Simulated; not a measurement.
## Hg$_{2}$I$_{3}$Br: single-point calculation

Hg$_{2}$I$_{3}$Br (Cm, 6 atoms in the cell), computed with DFT PBEsol, scalar-relativistic, plane waves, PAW, no spin polarisation.

The structure derives from a Materials Project entry. It belongs to a series of runs on one base structure; here: formal polarisation by the Berry phase. Figures and captions count atoms from 1; the log counts them from 0 in places.

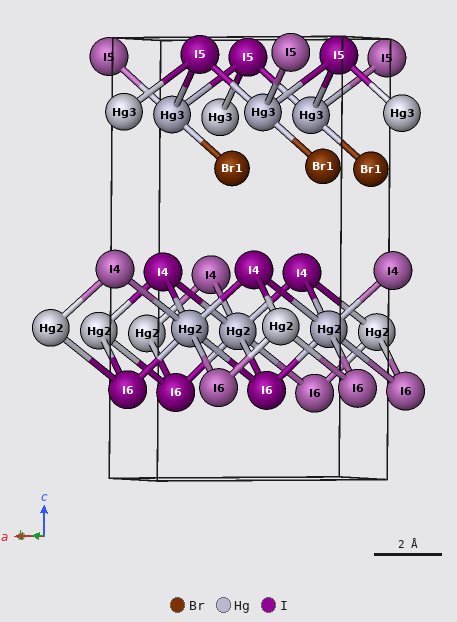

Fig. 1: The input geometry (ball-and-stick view of the cell 2 times as large as that of the calculation, set on its symmetry axes, seen at an oblique angle; neighbours outside the cell are drawn fainter; atoms are numbered from 1 in the order of the input). An atom can appear more than once, as a periodic image.

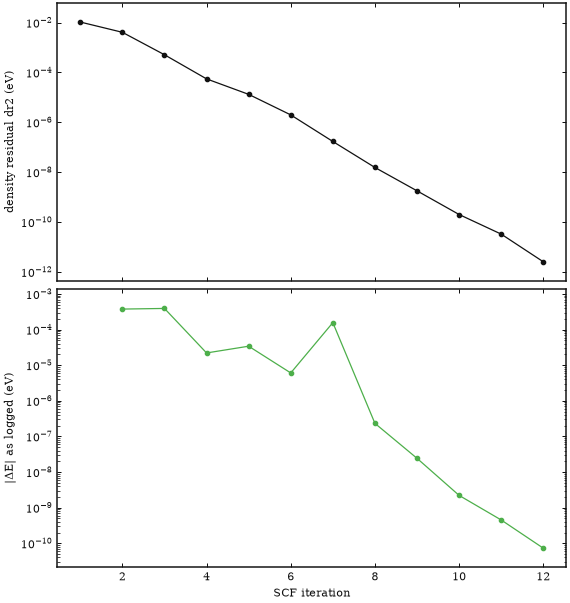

Fig. 2: Convergence of the self-consistent field: density residual dr2 and size of the energy change against the SCF iteration. The residual falls at every step.

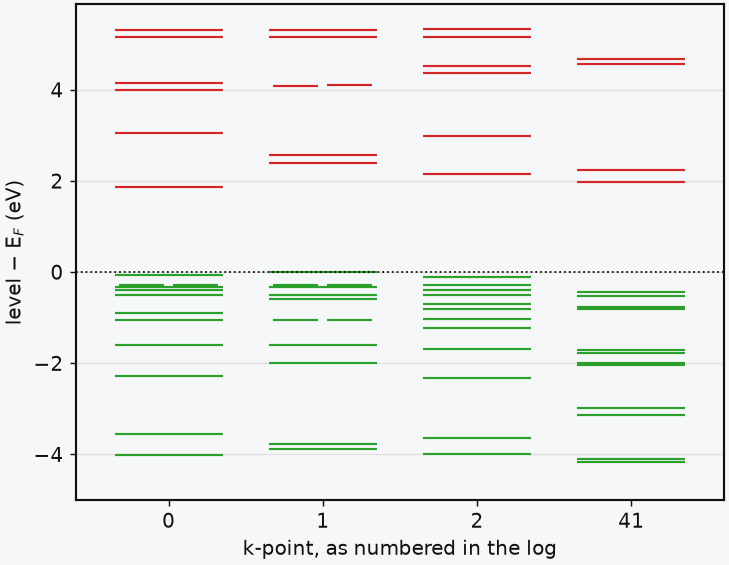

Fig. 3: Kohn–Sham levels near the Fermi level (dotted) at the few k-points that the log prints; levels within 0.02 eV of each other stand side by side. Among these points the highest filled and lowest empty levels are 1.87 eV apart; the gap on the full mesh, 1.85 eV, has an edge at a point that isn't printed.

The input that produced these results follows, with the program's output.

## The input
```yaml
crystal:
  lattice:
    - [3.6076515579, -2.3561576952, 0.0337789495]
    - [3.6076515579, 2.3561576952, 0.0337789495]
    - [-0.230010321, 0.0, 13.1682706329]
  atoms:
    - { symbol: Br, position: [0.0809691226, 0.0809691226, 0.7050239194] }
    - { symbol: Hg, position: [0.6546987664, 0.6546987664, 0.3386591986] }
    - { symbol: Hg, position: [0.3436156828, 0.3436156828, 0.8283337012] }
    - { symbol: I, position: [0.3775654802, 0.3775654802, 0.4710725387] }
    - { symbol: I, position: [0.6200781971, 0.6200781971, 0.9609040975] }
    - { symbol: I, position: [0.923073751, 0.923073751, 0.2007255445] }
basis:
  ecutwfc: 420
  ecutrho_ratio: 4
kpoints:
  mp_grid: { grid: [8, 8, 2] }
hamiltonian:
  xc: pbesol
scf:
  occupations: { method: fixed }
  convergence: { dr2_threshold: 1.0e-11 }
output:
  forces: true
  stress: true
  eigenvalues: true
  polarization: {}
```

Launch command:
```bash
dft run input.yaml --threads 8 --pin off --max-ram 15360MiB --backend cpu --events-out ev --progress --plain --runs-dir out
```

## The program's output
```
Engine: dft, aarch64-unknown-linux-gnu
Pseudopotentials: kind: paw
Pseudopotential: Br, paw, valence charge 7, recommended cutoff 420 eV (normal), Br.paw
Pseudopotential: Hg, paw, valence charge 20, recommended cutoff 420 eV (normal), Hg.paw
Pseudopotential: I, paw, valence charge 17, recommended cutoff 420 eV (normal), I.paw
Functional definition: PBEsol
  exchange = pbesol_x
  correlation = pbesol_c
Crystal: 6 atoms, lattice volume = 223.902 Å³
Basis set: ecut = 420 eV, 4377 PW (Γ), exchange–correlation on 60×60×180 points (8 copies of the dense FFT grid, shifted against one another)
Bands: 59, of which v1, the nominal top of the filled ones, is band 49 counted from 1 (48 counted from 0)
Symmetry: 2 space group operations
Space group: Cm (ITA 8), of the structure as read, at distance tolerance 6.1e-5 Å
k-points: 42 of 128 (time reversal used)
Non-local potential: Br, projectors of the file, l = 0: 2, l = 1: 2, l = 2: 2
Non-local potential: Hg, projectors of the file, l = 0: 3, l = 1: 2, l = 2: 2, l = 3: 1
Non-local potential: I, projectors of the file, l = 0: 2, l = 1: 2, l = 2: 2, l = 3: 2
PAW form: soft (Blöchl's): semilocal exchange-correlation on the pseudo side does not see the compensation charge
PAW frozen core: Br, regenerated for the run's functional, and the local potential with it (the file was generated under x = pbe(κ = 0.804, μ = 0.2195149727645171), c = pbe(β = 0.06672455060314922))
PAW frozen core: Hg, regenerated for the run's functional, and the local potential with it (the file was generated under x = pbe(κ = 0.804, μ = 0.2195149727645171), c = pbe(β = 0.06672455060314922))
PAW frozen core: I, regenerated for the run's functional, and the local potential with it (the file was generated under x = pbe(κ = 0.804, μ = 0.2195149727645171), c = pbe(β = 0.06672455060314922))
PAW one-centre angular grid: Br, 110 points (default); XC on 64 Gauss nodes
PAW one-centre angular grid: Hg, 590 points (default); XC on 64 Gauss nodes
PAW one-centre angular grid: I, 590 points (default); XC on 64 Gauss nodes
Initial density: superposition of atomic densities (neutral atoms: chi_scale 0, normalization atom), corrected by the library's trained network
Initial wavefunctions: pseudopotential atomic-orbital guess
Functional: x = pbesol(κ = 0.804, μ = 0.12345679012345678), c = pbesol(β = 0.046)
SCF iter   1: F=—  HF=-52371.204914 eV  |F-HF|=—  |Δ(HF+E_count)|=         —  Δρ=2.22e-3  dr2=1.05e-2  ethr=1.77e-3  ⟨swp⟩=5.5  Hψ=8322  notcnv=0  defer=334
preconditioner: auto → Resta (q_TF=auto, 2.377 Å⁻¹)  ε∞=3.8  [insulator: Δε(μ)=1.842 eV  Ē_g=10.614 eV  n_scr=50 (ndim 8)  ℏωp=17.9 eV  f_vac=0.145  ε∞_Penn≈3.8]
SCF iter   2: F=—  HF=-52371.204537 eV  |F-HF|=—  |Δ(HF+E_count)|=   3.77e-4  Δρ=1.18e-3  dr2=4.07e-3  ethr=1.07e-5  ⟨swp⟩=3.7  Hψ=5732  notcnv=0  defer=336
SCF iter   3: F=—  HF=-52371.204144 eV  |F-HF|=—  |Δ(HF+E_count)|=   3.93e-4  Δρ=3.60e-4  dr2=5.12e-4  ethr=4.15e-6  ⟨swp⟩=3.0  Hψ=3532  notcnv=0  defer=336
SCF iter   4: F=—  HF=-52371.204121 eV  |F-HF|=—  |Δ(HF+E_count)|=   2.21e-5  Δρ=1.35e-4  dr2=5.51e-5  ethr=5.22e-7  ⟨swp⟩=2.0  Hψ=4036  notcnv=0  defer=336
SCF iter   5: F=—  HF=-52371.204156 eV  |F-HF|=—  |Δ(HF+E_count)|=   3.42e-5  Δρ=4.87e-5  dr2=1.32e-5  ethr=5.62e-8  ⟨swp⟩=2.0  Hψ=3154  notcnv=0  defer=336
SCF iter   6: F=—  HF=-52371.204162 eV  |F-HF|=—  |Δ(HF+E_count)|=   6.07e-6  Δρ=1.78e-5  dr2=1.98e-6  ethr=1.34e-8  ⟨swp⟩=2.0  Hψ=2976  notcnv=0  defer=336
SCF iter   7: F=—  HF=-52371.204318 eV  |F-HF|=—  |Δ(HF+E_count)|=   1.57e-4  Δρ=7.06e-6  dr2=1.70e-7  ethr=2.02e-9  ⟨swp⟩=2.3  Hψ=3437  notcnv=0  defer=336
SCF iter   8: F=—  HF=-52371.204319 eV  |F-HF|=—  |Δ(HF+E_count)|=   2.33e-7  Δρ=2.18e-6  dr2=1.54e-8  ethr=1.73e-10  ⟨swp⟩=2.0  Hψ=3376  notcnv=0  defer=336
SCF iter   9: F=—  HF=-52371.204319 eV  |F-HF|=—  |Δ(HF+E_count)|=   2.43e-8  Δρ=6.64e-7  dr2=1.78e-9  ethr=1.57e-11  ⟨swp⟩=3.0  Hψ=5166  notcnv=0  defer=336
SCF iter  10: F=—  HF=-52371.204319 eV  |F-HF|=—  |Δ(HF+E_count)|=   2.21e-9  Δρ=2.53e-7  dr2=2.00e-10  ethr=1.81e-12  ⟨swp⟩=2.0  Hψ=4036  notcnv=0  defer=336
SCF iter  11: F=—  HF=-52371.204319 eV  |F-HF|=—  |Δ(HF+E_count)|=  4.51e-10  Δρ=9.85e-8  dr2=3.27e-11  ethr=1.00e-12  ⟨swp⟩=2.6  Hψ=3648  notcnv=0  defer=336
SCF iter  12: F=-52371.204319 eV  HF=-52371.204319 eV  |F-HF|=1.46e-11  |Δ(HF+E_count)|=  7.28e-11  Δρ=2.78e-8  dr2=2.54e-12  ethr=1.00e-12  ⟨swp⟩=19.2  Hψ=16825  notcnv=0
SCF 1 converged in 12 iterations: F = -52371.204319 eV  dr2 = 2.54e-12
  greatest PAW one-centre occupation: 1.000 electrons in one spin orbital (limit 2), on the Hg atom at site 1 (counted from 0), in its partial waves of l = 0
NSCF: frozen V_eff on 44 k-points
NSCF: frozen V_eff on 78 k-points
SCF converged after 12 iterations
Free energy (F): -52371.204319 eV
Harris-Foulkes:  -52371.204319 eV  (|F-HF|=1.46e-11)
Internal energy: -52371.204319 eV  (E = F + TS)
E sigma→0 (E₀):  -52371.204319 eV
Fermi energy:    5.280713 eV
--- Per-component energies (eV) ---
  E_band       = -2268.277995
  E_kinetic    = 1905.152753
  E_local      = -14694.775008  (includes V_loc(G=0)·N_el)
  E_nonlocal   = -42.599809
  E_hartree    = 6859.370741
  E_xc         = -1077.231273
  E_vxc        = -1007.550254  (∫ρ·V_xc dr)
  E_paw        = -36012.769396  (= ΣΔE_a)
  E_vpaw       = -2147.249006  (= ΣTr[D̂ρ^β])
  E_aug_tail   = 0.001833  (compensation charges beyond the density's cutoff)
  E_ewald      = -9310.340159
  E_core_change = 1.985999  (= ΣΔE_core)
  E_smearing   = -0.000000  (= −TS)
  E_closure    = -0.000000  (closes the sum)
  Σ components = -52371.204319   (vs F -52371.204319, Δ=0.00e0)
--- Forces (eV/Å), atoms counted from 1 ---
  atom   1  Br    -0.00124522     0.00000000    -0.00032361
  atom   2  Hg    -0.00440711     0.00000000     0.00240418
  atom   3  Hg     0.00083876     0.00000000     0.00029805
  atom   4  I      0.00398834     0.00000000    -0.00280562
  atom   5  I     -0.00240095     0.00000000    -0.00114142
  atom   6  I      0.00322616     0.00000000     0.00156869
  max |Σ_I F_I| component: 2.68e-7 eV/Å
--- Stress (GPa, compression-positive) ---
        0.000850       0.000000       0.005896
        0.000000      -0.017021       0.000000
        0.005896       0.000000      -0.004838
  P = ⅓ Tr σ = -0.0070 GPa (-0.070 kbar)
--- Band table (eV; the first three rows and the last of 42) ---
  k-point 0: bands = ["-108.7449", "-108.6648", "-57.2800", "-57.1875", "-57.0932", "-57.0903", "-57.0170", "-57.0134", "-38.9361", "-38.8717", "-38.8708", "-38.7677", "-38.7554", "-38.7074", "-38.7068", "-38.7014", "-38.6951", "-38.6943", "-38.6887", "-38.5420", "-38.5413", "-38.5327", "-38.5320", "-8.8760", "-6.9579", "-6.7790", "-6.3259", "-1.4339", "-1.1981", "-0.9083", "-0.8862", "-0.7948", "-0.7738", "-0.4637", "-0.4157", "-0.3734", "-0.3113", "1.2759", "1.7353", "3.0010", "3.6746", "4.2202", "4.3851", "4.7823", "4.8929", "4.9456", "5.0059", "5.0079", "5.2112", "7.1535", "8.3355", "9.2804", "9.4311", "10.4480", "10.5925", "12.5848", "12.7853", "12.8904", "13.3486"]
  k-point 1: bands = ["-108.7449", "-108.6648", "-57.2800", "-57.1875", "-57.0932", "-57.0903", "-57.0170", "-57.0134", "-38.9361", "-38.8717", "-38.8708", "-38.7677", "-38.7554", "-38.7074", "-38.7068", "-38.7014", "-38.6951", "-38.6943", "-38.6887", "-38.5420", "-38.5413", "-38.5327", "-38.5320", "-8.8759", "-6.9788", "-6.7449", "-6.3401", "-1.4200", "-1.2046", "-0.9082", "-0.8861", "-0.7994", "-0.7738", "-0.4637", "-0.4157", "-0.3734", "-0.3115", "1.3974", "1.5134", "3.2837", "3.6811", "4.2203", "4.2212", "4.6999", "4.7816", "4.9463", "5.0027", "5.0078", "5.2807", "7.6745", "7.8508", "9.3618", "9.3806", "10.4507", "10.5937", "12.6145", "12.7494", "13.1451", "13.2875"]
  k-point 2: bands = ["-108.7449", "-108.6648", "-57.2800", "-57.1876", "-57.0932", "-57.0903", "-57.0170", "-57.0134", "-38.9361", "-38.8717", "-38.8708", "-38.7677", "-38.7554", "-38.7073", "-38.7068", "-38.7014", "-38.6951", "-38.6943", "-38.6886", "-38.5419", "-38.5413", "-38.5327", "-38.5319", "-8.8590", "-6.9133", "-6.7466", "-6.3158", "-1.4178", "-1.1804", "-0.9018", "-0.8635", "-0.7890", "-0.7522", "-0.4659", "-0.4161", "-0.3707", "-0.3086", "1.2963", "1.6399", "2.9682", "3.5999", "4.0639", "4.2432", "4.4730", "4.5897", "4.7694", "4.8914", "5.0062", "5.1821", "7.4411", "8.2677", "9.6411", "9.8103", "10.4456", "10.6107", "12.2623", "12.7005", "12.9048", "13.3644"]
  k-point 41: bands = ["-108.7449", "-108.6648", "-57.2801", "-57.1877", "-57.0933", "-57.0904", "-57.0171", "-57.0135", "-38.9362", "-38.8714", "-38.8705", "-38.7678", "-38.7555", "-38.7070", "-38.7065", "-38.7011", "-38.6949", "-38.6944", "-38.6884", "-38.5418", "-38.5414", "-38.5325", "-38.5320", "-8.7073", "-6.4995", "-6.3761", "-6.2596", "-1.2358", "-1.0125", "-0.7636", "-0.7489", "-0.6617", "-0.6577", "-0.4459", "-0.3886", "-0.3863", "-0.3330", "1.1145", "1.1795", "2.1377", "2.2983", "3.2486", "3.2909", "3.5167", "3.5686", "4.4665", "4.5242", "4.7606", "4.8353", "7.2588", "7.5275", "9.8425", "9.9522", "11.2090", "11.2147", "11.5002", "11.5371", "13.0311", "13.5999"]
--- Formal polarisation (Berry phase): one branch of a lattice of values; only differences between neighbouring runs are physical ---
  axis  mesh            electronic          ionic      p = total  spread (rad)  least overlap  resolved gap  δp at fixed H ≤   (phases in cycles; p mod 1; gap in eV; gap and δp judge the states as solved, not the mesh's step, its correction or the SCF's stop)
  b1    8×8×2           0.82979072    53.18526912    54.01505985      0.021925         0.9216        1.9423           4.1e-5
  b2    8×8×2           0.82979072    53.18526912    54.01505985      0.021925         0.9216        1.9423           4.1e-5
  b3    8×8×2           0.00271046    56.03096250    56.03367297      0.012678         0.8871        1.9423           1.5e-5
  quantum along a1:   0.01924514 e/Å² =    30.834121 µC/cm²
  quantum along a2:   0.01924514 e/Å² =    30.834121 µC/cm²
  quantum along a3:   0.05882153 e/Å² =    94.242474 µC/cm²
  P = (  1.68308490,  -0.00000000,   3.31178138) e/Å² = ( 2696.599306,    -0.000000,  5306.058738) µC/cm²  (mod the quanta)
```

## Key numbers

```csv
quantity,value
outcome,converged
space group (tolerance 0.01 Å),Cm (8)
electrons treated,98
free energy,−52371.2043 eV
Fermi energy,5.281 eV
gap on the k-point mesh,1.85 eV
pressure,−0.01 GPa
largest force (length of the vector),0.005 eV/Å
hardware,"8 threads of Arm Neoverse V1, 24 GiB of memory available, shared host"
wall time,31 s (CPU time 3.9 min)
peak memory,1.1 GiB
```

Spin–orbit coupling is left out, which matters for Hg.
